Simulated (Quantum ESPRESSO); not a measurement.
# Angle-resolved view of bilayer T-TiS2, part 8 of 9

Wanted: the bands by layer, the work function or ionisation potential, and valence spectra of bilayer T-TiS2.

Quantum ESPRESSO 7.5; DFT, PBE, plane waves, ultrasoft GBRV pseudopotentials, scalar-relativistic.

So far, work function, upper face (eV): step 7 (planar potential and vacuum level) 5.81.

## 9. Bands by layer (continued)

States with weight above 0.08 nearest the zero at K of the zone, within the window kept, -5.4 to 3.1 eV (levels that the program groups as degenerate share a row):

| E (eV) | weight, total | weight, top | weight, middle |
| --- | --- | --- | --- |
| -4.16 | 2.00 | 0.90 | 0.20 |
| -3.98 | 1.00 | 0.31 | 0.38 |
| -2.90 | 1.00 | 0.33 | 0.34 |
| -2.57 | 2.00 | 0.63 | 0.74 |
| -2.56 | 1.00 | 0.24 | 0.52 |
| -2.35 | 2.00 | 0.72 | 0.55 |
| 1.34 | 1.00 | 0.43 | 0.14 |
| 1.34 | 1.00 | 0.43 | 0.13 |
| 1.62 | 2.00 | 0.84 | 0.33 |
| 1.81 | 2.00 | 0.85 | 0.30 |

States with weight above 0.08 nearest the zero at Γ of the zone, within the window kept, -5.4 to 3.1 eV (levels that the program groups as degenerate share a row):

| E (eV) | weight, total | weight, top | weight, middle |
| --- | --- | --- | --- |
| -2.66 | 2.00 | 0.69 | 0.61 |
| -2.63 | 2.00 | 0.71 | 0.58 |
| -2.02 | 1.00 | 0.33 | 0.33 |
| -0.82 | 1.00 | 0.32 | 0.36 |
| 0.09 | 2.00 | 0.54 | 0.91 |
| 0.19 | 2.00 | 0.55 | 0.90 |
| 0.55 | 2.00 | 0.87 | 0.26 |
| 0.56 | 2.00 | 0.87 | 0.27 |
| 0.98 | 1.00 | 0.37 | 0.26 |
| 1.40 | 1.00 | 0.29 | 0.41 |

States with weight above 0.08 nearest the zero at M of the zone, within the window kept, -5.4 to 3.1 eV (levels that the program groups as degenerate share a row):

| E (eV) | weight, total | weight, top | weight, middle |
| --- | --- | --- | --- |
| -2.29 | 1.00 | 0.38 | 0.23 |
| -1.62 | 1.00 | 0.31 | 0.38 |
| -1.37 | 1.00 | 0.31 | 0.38 |
| -1.20 | 1.00 | 0.29 | 0.43 |
| -0.03 | 1.00 | 0.39 | 0.21 |
| 0.13 | 1.00 | 0.33 | 0.34 |
| 1.68 | 1.00 | 0.48 | 0.04 |
| 1.68 | 1.00 | 0.48 | 0.04 |
| 2.10 | 1.00 | 0.45 | 0.10 |
| 2.12 | 1.00 | 0.45 | 0.10 |

## 10. Other settings: self-consistent run: mixing_beta = 0.7 and mixing_mode = "local-TF"

This step: DFT, PBE, plane waves, ultrasoft GBRV pseudopotentials, scalar-relativistic; changed: mixing_beta = 0.7, mixing_mode = "local-TF" (Quantum ESPRESSO 7.5).

Some settings are changed to see whether the read-outs move.

The input, scf.in:

```
&control
  calculation = 'scf'
  prefix = 'pes'
  outdir = './tmp'
  pseudo_dir = './pp'
  tprnfor = .true.
/
&system
  ibrav = 0
  nat = 6
  ntyp = 2
  ecutwfc = 40.0
  ecutrho = 200.0
  occupations = 'smearing'
  nbnd = 32
  smearing = 'fd'
  degauss = 0.00147
/
&electrons
  conv_thr = 3.6e-08
  mixing_beta = 0.7
  electron_maxstep = 120
  mixing_mode = 'local-TF'
  mixing_ndim = 4
/
ATOMIC_SPECIES
S 32.0600 s_pbe_v1.4.uspp.F.UPF
Ti 47.8670 ti_pbe_v1.4.uspp.F.UPF
CELL_PARAMETERS angstrom
 3.354603430 0.000000000 0.000000000
 -1.677301720 2.905171790 0.000000000
 0.000000000 0.000000000 23.542500000
ATOMIC_POSITIONS crystal
S 0.333333330 0.666666670 0.681897500
Ti 0.000000000 0.000000000 0.620438530
S 0.666666670 0.333333330 0.559514180
S 0.333333330 0.666666670 0.440485820
Ti 0.000000000 0.000000000 0.379561470
S 0.666666670 0.333333330 0.318102500
K_POINTS automatic
12 12 1 0 0 0
```

Run with:

```
$ OMP_NUM_THREADS=1 mpirun -n 4 pw.x -nk 4 -in scf.in > scf.out
```

The program printed:

```text
[banner, memory and clock lines left out]
Program PWSCF v.7.5 starts

          URL

     Message from routine setup:
     using ibrav=0 with symmetry is DISCOURAGED, use correct ibrav instead

     G-vector sticks info

     bravais-lattice index     =            0
     lattice parameter (alat)  =       6.3393  a.u.
     unit-cell volume          =    1548.3252 (a.u.)^3
     number of atoms/cell      =            6
     number of atomic types    =            2
     number of electrons       =        48.00
     number of Kohn-Sham states=           32
     kinetic-energy cutoff     =      40.0000  Ry
     charge density cutoff     =     200.0000  Ry
     scf convergence threshold =      3.6E-08
     mixing beta               =       0.7000
     number of iterations used =            4  local-TF  mixing
     Exchange-correlation=  SLA  PW   PBX  PBC
                           (   1   4   3   4   0   0   0)

     celldm(1)=   6.339282  celldm(2)=   0.000000  celldm(3)=   0.000000
     celldm(4)=   0.000000  celldm(5)=   0.000000  celldm(6)=   0.000000

     crystal axes: (cart. coord. in units of alat)
               a(1) = (   1.000000   0.000000   0.000000 )
               a(2) = (  -0.500000   0.866025   0.000000 )
               a(3) = (   0.000000   0.000000   7.017968 )

     reciprocal axes: (cart. coord. in units 2 pi/alat)
               b(1) = (  1.000000  0.577350 -0.000000 )
               b(2) = (  0.000000  1.154701  0.000000 )
               b(3) = (  0.000000 -0.000000  0.142491 )

     PseudoPot. # 1 for S  read from file:
     ./pp/s_pbe_v1.4.uspp.F.UPF
     Pseudo is Ultrasoft + core correction, Zval =  6.0
     Generated by new atomic code, or converted to UPF format
     Using radial grid of  907 points,  6 beta functions with:
                l(1) =   0
                l(2) =   0
                l(3) =   1
                l(4) =   1
                l(5) =   2
                l(6) =   2
     Q(r) pseudized with  8 coefficients,  rinner =    1.300   1.300   1.300
                                                       1.300   1.300

     PseudoPot. # 2 for Ti read from file:
     ./pp/ti_pbe_v1.4.uspp.F.UPF
     Pseudo is Ultrasoft + core correction, Zval = 12.0
     Generated by new atomic code, or converted to UPF format
     Using radial grid of  851 points,  6 beta functions with:
                l(1) =   0
                l(2) =   0
                l(3) =   1
                l(4) =   1
                l(5) =   2
                l(6) =   2
     Q(r) pseudized with  6 coefficients,  rinner =    1.000   1.000   1.000
                                                       1.000   1.000

     atomic species   valence    mass     pseudopotential
     S                 6.00    32.06000     S ( 1.00)
     Ti               12.00    47.86700     Ti( 1.00)

     12 Sym. Ops., with inversion, found

   Cartesian axes

     site n.     atom                  positions (alat units)
         1        S      tau(   1) = (  -0.0000000   0.5773503   4.7855349  )
         2        Ti     tau(   2) = (   0.0000000   0.0000000   4.3542178  )
         3        S      tau(   3) = (   0.5000000   0.2886751   3.9266527  )
         4        S      tau(   4) = (  -0.0000000   0.5773503   3.0913155  )
         5        Ti     tau(   5) = (   0.0000000   0.0000000   2.6637503  )
         6        S      tau(   6) = (   0.5000000   0.2886751   2.2324332  )

     number of k points=    19  Fermi-Dirac smearing, width (Ry)=  0.0015
                       cart. coord. in units 2pi/alat
        k(    1) = (   0.0000000   0.0000000   0.0000000), wk =   0.0138889
        k(    2) = (   0.0000000   0.0962250   0.0000000), wk =   0.0833333
        k(    3) = (   0.0000000   0.1924501   0.0000000), wk =   0.0833333
        k(    4) = (   0.0000000   0.2886751   0.0000000), wk =   0.0833333
        k(    5) = (   0.0000000   0.3849002   0.0000000), wk =   0.0833333
        k(    6) = (   0.0000000   0.4811252   0.0000000), wk =   0.0833333
        k(    7) = (   0.0000000  -0.5773503   0.0000000), wk =   0.0416667
        k(    8) = (   0.0833333   0.1443376   0.0000000), wk =   0.0833333
        k(    9) = (   0.0833333   0.2405626   0.0000000), wk =   0.1666667
        k(   10) = (   0.0833333   0.3367877   0.0000000), wk =   0.1666667
        k(   11) = (   0.0833333   0.4330127   0.0000000), wk =   0.1666667
        k(   12) = (   0.0833333   0.5292377   0.0000000), wk =   0.1666667
        k(   13) = (   0.1666667   0.2886751   0.0000000), wk =   0.0833333
        k(   14) = (   0.1666667   0.3849002   0.0000000), wk =   0.1666667
        k(   15) = (   0.1666667   0.4811252   0.0000000), wk =   0.1666667
        k(   16) = (   0.1666667   0.5773503   0.0000000), wk =   0.0833333
        k(   17) = (   0.2500000   0.4330127   0.0000000), wk =   0.0833333
        k(   18) = (   0.2500000   0.5292377   0.0000000), wk =   0.1666667
        k(   19) = (   0.3333333   0.5773503   0.0000000), wk =   0.0277778

     Dense  grid:    74019 G-vectors     FFT dimensions: (  30,  30, 216)

     Smooth grid:    52949 G-vectors     FFT dimensions: (  25,  25, 180)

     Check: negative core charge=   -0.000002

     Initial potential from superposition of free atoms

     starting charge      45.9998, renormalised to      48.0000

     negative rho (up, down):  5.977E-03 0.000E+00
     Starting wfcs are   36 randomized atomic wfcs

     per-process dynamical memory:    69.4 Mb

     Self-consistent Calculation

     iteration #  1     ecut=    40.00 Ry     beta= 0.70
     Davidson diagonalization with overlap
     ethr =  1.00E-02,  avg # of iterations =  2.2

     Threshold (ethr) on eigenvalues was too large:
     Diagonalizing with lowered threshold

     Davidson diagonalization with overlap
     ethr =  7.13E-04,  avg # of iterations =  2.0

     negative rho (up, down):  3.802E-03 0.000E+00

     total energy              =    -335.47303148 Ry
     estimated scf accuracy    <       0.44952353 Ry

     iteration #  2     ecut=    40.00 Ry     beta= 0.70
     Davidson diagonalization with overlap
     ethr =  9.37E-04,  avg # of iterations =  1.1

     negative rho (up, down):  2.998E-03 0.000E+00

     total energy              =    -335.43734359 Ry
     estimated scf accuracy    <       0.17644834 Ry

     iteration #  3     ecut=    40.00 Ry     beta= 0.70
     Davidson diagonalization with overlap
     ethr =  3.68E-04,  avg # of iterations =  2.1

     negative rho (up, down):  3.015E-03 0.000E+00

     total energy              =    -335.46169837 Ry
     estimated scf accuracy    <       0.01487094 Ry

     iteration #  4     ecut=    40.00 Ry     beta= 0.70
     Davidson diagonalization with overlap
     ethr =  3.10E-05,  avg # of iterations =  2.4

     negative rho (up, down):  3.077E-03 0.000E+00

     total energy              =    -335.46249673 Ry
     estimated scf accuracy    <       0.00739090 Ry

     iteration #  5     ecut=    40.00 Ry     beta= 0.70
     Davidson diagonalization with overlap
     ethr =  1.54E-05,  avg # of iterations =  2.0

     negative rho (up, down):  3.034E-03 0.000E+00

     total energy              =    -335.46206352 Ry
     estimated scf accuracy    <       0.00451033 Ry

     iteration #  6     ecut=    40.00 Ry     beta= 0.70
     Davidson diagonalization with overlap
     ethr =  9.40E-06,  avg # of iterations =  1.3

     negative rho (up, down):  3.170E-03 0.000E+00

     total energy              =    -335.46172234 Ry
     estimated scf accuracy    <       0.00214168 Ry

     iteration #  7     ecut=    40.00 Ry     beta= 0.70
     Davidson diagonalization with overlap
     ethr =  4.46E-06,  avg # of iterations =  3.3

     negative rho (up, down):  3.566E-03 0.000E+00

     total energy              =    -335.46163466 Ry
     estimated scf accuracy    <       0.00146878 Ry

     iteration #  8     ecut=    40.00 Ry     beta= 0.70
     Davidson diagonalization with overlap
     ethr =  3.06E-06,  avg # of iterations =  2.0

     negative rho (up, down):  4.609E-03 0.000E+00

     total energy              =    -335.46184750 Ry
     estimated scf accuracy    <       0.00039838 Ry

     iteration #  9     ecut=    40.00 Ry     beta= 0.70
     Davidson diagonalization with overlap
     ethr =  8.30E-07,  avg # of iterations =  2.2

     negative rho (up, down):  4.923E-03 0.000E+00

     total energy              =    -335.46193941 Ry
     estimated scf accuracy    <       0.00008786 Ry

     iteration # 10     ecut=    40.00 Ry     beta= 0.70
     Davidson diagonalization with overlap
     ethr =  1.83E-07,  avg # of iterations =  1.7

     negative rho (up, down):  5.350E-03 0.000E+00

     total energy              =    -335.46196399 Ry
     estimated scf accuracy    <       0.00002338 Ry

     iteration # 11     ecut=    40.00 Ry     beta= 0.70
     Davidson diagonalization with overlap
     ethr =  4.87E-08,  avg # of iterations =  2.2

     negative rho (up, down):  5.527E-03 0.000E+00

     total energy              =    -335.46196393 Ry
     estimated scf accuracy    <       0.00000664 Ry

     iteration # 12     ecut=    40.00 Ry     beta= 0.70
     Davidson diagonalization with overlap
     ethr =  1.38E-08,  avg # of iterations =  2.5

     negative rho (up, down):  5.606E-03 0.000E+00

     total energy              =    -335.46196511 Ry
     estimated scf accuracy    <       0.00000101 Ry

     iteration # 13     ecut=    40.00 Ry     beta= 0.70
     Davidson diagonalization with overlap
     ethr =  2.11E-09,  avg # of iterations =  3.3

     negative rho (up, down):  5.636E-03 0.000E+00

     total energy              =    -335.46196521 Ry
     estimated scf accuracy    <       0.00000024 Ry

     iteration # 14     ecut=    40.00 Ry     beta= 0.70
     Davidson diagonalization with overlap
     ethr =  4.97E-10,  avg # of iterations =  4.0

     negative rho (up, down):  5.634E-03 0.000E+00

     End of self-consistent calculation

          k = 0.0000 0.0000 0.0000 (  6605 PWs)   bands (ev):

   -56.5474 -56.5474 -32.7852 -32.7851 -32.7295 -32.7295 -32.7295 -32.7295
   -12.8113 -12.5722 -11.6122 -11.3131  -4.1872  -3.3553  -1.6699  -1.6699
    -1.6445  -1.6445  -1.0272   0.1717   1.0807   1.0807   1.1759   1.1759
     1.5419   1.5419   1.5513   1.5513   1.9707   2.3875   4.6280   4.6290

          k = 0.0000 0.0962 0.0000 (  6639 PWs)   bands (ev):

   -56.5464 -56.5464 -32.7831 -32.7830 -32.7398 -32.7398 -32.7318 -32.7318
   -12.7257 -12.4875 -11.5755 -11.2868  -4.0909  -3.2714  -2.0383  -1.8747
    -1.6458  -1.6136  -0.6760   0.2394   0.3783   0.4432   0.6644   0.7568
     1.6961   1.7126   1.9349   1.9588   2.1682   2.5726   4.3632   4.4945

          k = 0.0000 0.1925 0.0000 (  6657 PWs)   bands (ev):

   -56.5436 -56.5436 -32.7775 -32.7775 -32.7679 -32.7679 -32.7382 -32.7382
   -12.4803 -12.2457 -11.4717 -11.2140  -3.8245  -3.0566  -2.5654  -2.2700
    -1.5940  -1.5443  -0.8654  -0.7153  -0.3192   0.1632   0.2681   0.3634
     1.5818   1.6491   2.3574   2.3930   2.4714   2.8220   4.0025   4.1480

          k = 0.0000 0.2887 0.0000 (  6641 PWs)   bands (ev):

   -56.5399 -56.5399 -32.8065 -32.8065 -32.7695 -32.7694 -32.7469 -32.7469
   -12.1124 -11.8871 -11.3194 -11.1121  -3.5260  -2.9749  -2.8984  -2.5160
    -2.0178  -1.8140  -1.5734  -1.5005  -0.3624  -0.1884  -0.0691   0.1271
     1.3569   1.4640   2.5772   2.6316   2.6903   2.9689   3.9476   4.3534

          k = 0.0000 0.3849 0.0000 (  6633 PWs)   bands (ev):

[...]
k = 0.0000 0.4811 0.0000 (  6609 PWs)   bands (ev):

[...]
k = 0.0000-0.5774 0.0000 (  6610 PWs)   bands (ev):

[...]
k = 0.0833 0.1443 0.0000 (  6651 PWs)   bands (ev):

[...]
k = 0.0833 0.2406 0.0000 (  6654 PWs)   bands (ev):

[...]
k = 0.0833 0.3368 0.0000 (  6623 PWs)   bands (ev):

[...]
k = 0.0833 0.4330 0.0000 (  6616 PWs)   bands (ev):

[...]
k = 0.0833 0.5292 0.0000 (  6607 PWs)   bands (ev):

[...]
k = 0.1667 0.2887 0.0000 (  6617 PWs)   bands (ev):

[...]
k = 0.1667 0.3849 0.0000 (  6608 PWs)   bands (ev):

[...]
k = 0.1667 0.4811 0.0000 (  6586 PWs)   bands (ev):

[...]
k = 0.1667 0.5774 0.0000 (  6578 PWs)   bands (ev):

[...]
k = 0.2500 0.4330 0.0000 (  6594 PWs)   bands (ev):

[...]
k = 0.2500 0.5292 0.0000 (  6577 PWs)   bands (ev):

   -56.5310 -56.5310 -32.8541 -32.8541 -32.8098 -32.8098 -32.7511 -32.7511
   -11.0308 -10.9314 -10.8410 -10.8354  -3.6937  -3.6910  -3.3445  -3.1666
    -2.5990  -2.4759  -1.9082  -1.7797  -1.6712  -1.4057  -1.2633  -1.1464
     2.1086   2.2170   2.5875   2.7704   2.7913   2.8529   3.9869   4.2181

          k = 0.3333 0.5774 0.0000 (  6576 PWs)   bands (ev):

   -56.5305 -56.5305 -32.8354 -32.8354 -32.8348 -32.8348 -32.7501 -32.7501
   -10.9298 -10.9298 -10.8003 -10.8003  -3.4143  -3.4143  -3.2622  -3.1712
    -3.1712  -2.9858  -1.9073  -1.5784  -1.5784  -1.5648  -1.3562  -1.3562
     2.3259   2.3331   2.6123   2.6123   2.8037   2.8037   4.2092   4.2097

     the Fermi energy is     0.9900 ev

!    total energy              =    -335.46196528 Ry
     estimated scf accuracy    <       0.00000002 Ry
     smearing contrib. (-TS)   =      -0.00010231 Ry
     internal energy E=F+TS    =    -335.46186297 Ry

     The total energy is F=E-TS. E is the sum of the following terms:
     one-electron contribution =   -2014.18251766 Ry
     hartree contribution      =    1011.21542787 Ry
     xc contribution           =     -69.88220874 Ry
     ewald contribution        =     737.38743557 Ry

     convergence has been achieved in  14 iterations

     negative rho (up, down):  5.634E-03 0.000E+00

     Forces acting on atoms (cartesian axes, Ry/au):

     atom    1 type  1   force =     0.00000000   -0.00000000    0.00104349
     atom    2 type  2   force =     0.00000000    0.00000000    0.00326198
     atom    3 type  1   force =    -0.00000000   -0.00000000    0.00212143
     atom    4 type  1   force =    -0.00000000   -0.00000000   -0.00212143
     atom    5 type  2   force =     0.00000000   -0.00000000   -0.00326198
     atom    6 type  1   force =     0.00000000   -0.00000000   -0.00104349

     Total force =     0.005697     Total SCF correction =     0.000571
     SCF correction compared to forces is large: reduce conv_thr to get better values

     XML data file, charge density, pseudopotentials, collected wavefunctions

                                        0.00s GPU  (     263 calls)
```

The job ended after 39 s (4 MPI ranks of Intel Xeon Platinum 8259CL at 2.50GHz (Skylake/Cascade Lake), shared host).

This step gave:

| Item | Value |
| --- | --- |
| Fermi energy | 0.9900 eV |

Against step 6 (now other mixing), the free energy stays within 0.05 meV an atom. The two runs end at the same energy.

## 11. Other settings: planar potential: mixing_beta = 0.7 and mixing_mode = "local-TF"

pp.x writes the bare plus Hartree potential and average.x takes its planar mean, whose flat part in the vacuum is the vacuum level.

The input, pp.in:

```
&inputpp
  prefix = 'pes'
  outdir = './tmp'
  filplot = 'v.dat'
  plot_num = 11
/
```

The input, average.in:

```
1
v.dat
1.0
400
3
3.779
```

Run with:

```
$ OMP_NUM_THREADS=1 pp.x -in pp.in > pp.out
$ OMP_NUM_THREADS=1 average.x < average.in > average.out
```

The program printed:

```text
[banner, memory and clock lines left out]
Program POST-PROC v.7.5 starts

          URL

     ./tmp/pes.save/

     IMPORTANT: XC functional enforced from input :
     Exchange-correlation= PBE
                           (   1   4   3   4   0   0   0)
     Any further DFT definition will be discarded
     Please, verify this is what you really want

     G-vector sticks info

     Check: negative core charge=   -0.000002

     negative rho (up, down):  5.634E-03 0.000E+00

     Calling punch_plot, plot_num =  11
     Writing data to file  v.dat
     Message from routine chdens:
     namelist plot not found or invalid, exiting
```

The job ended after 3.8 s (1 MPI rank).

The planar mean, electrostatic potential oscillates, so the rows of the table below give means over windows of 2 Å about each position, cut where the curve ends. Its maxima inside the range that stand out by 2 % of the span (Å: eV): 8.2: -5.53, 9.7: -5.78, 11.8: 4.65, 13.8: -5.78, 15.4: -5.53. Its minima: 7.5: -11.6, 8.9: -15.0, 10.4: -11.7, 13.2: -11.7, 14.6: -15.0, 16.0: -11.6.

From the Fermi level. Table of planar mean, electrostatic potential by z; means over each step:

```csv
z (Å),"planar mean, electrostatic potential (eV)"
0,5.81
2,5.81
4,5.81
6,4.29
8,-9.50
10,-8.78
12,1.18
14,-10.6
16,-6.26
18,5.45
20,5.81
22,5.81
```

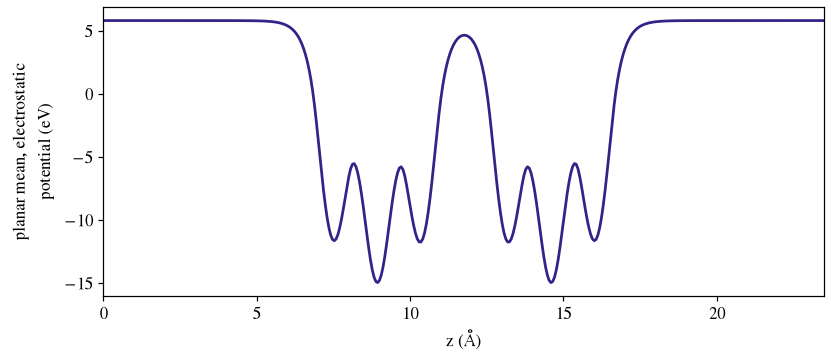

Planar mean, electrostatic potential, plotted against z.

(Continued in part 9 of 9.)

[Logs are printed without paths, hosts, clocks, repeated set-up lines and the standing remarks that a program may print on its own settings, such as how far it seeks lower states.]

[Hosts, paths, dates, database ids (printed as entryN), source tags and the programs' standing remarks are cut or masked in the printed files.]

[Maps of the electrostatic potential energy from the unnamed code leave out the sawtooth potential of an applied field or a dipole correction, so their vacuum need not be flat; work functions include it.]
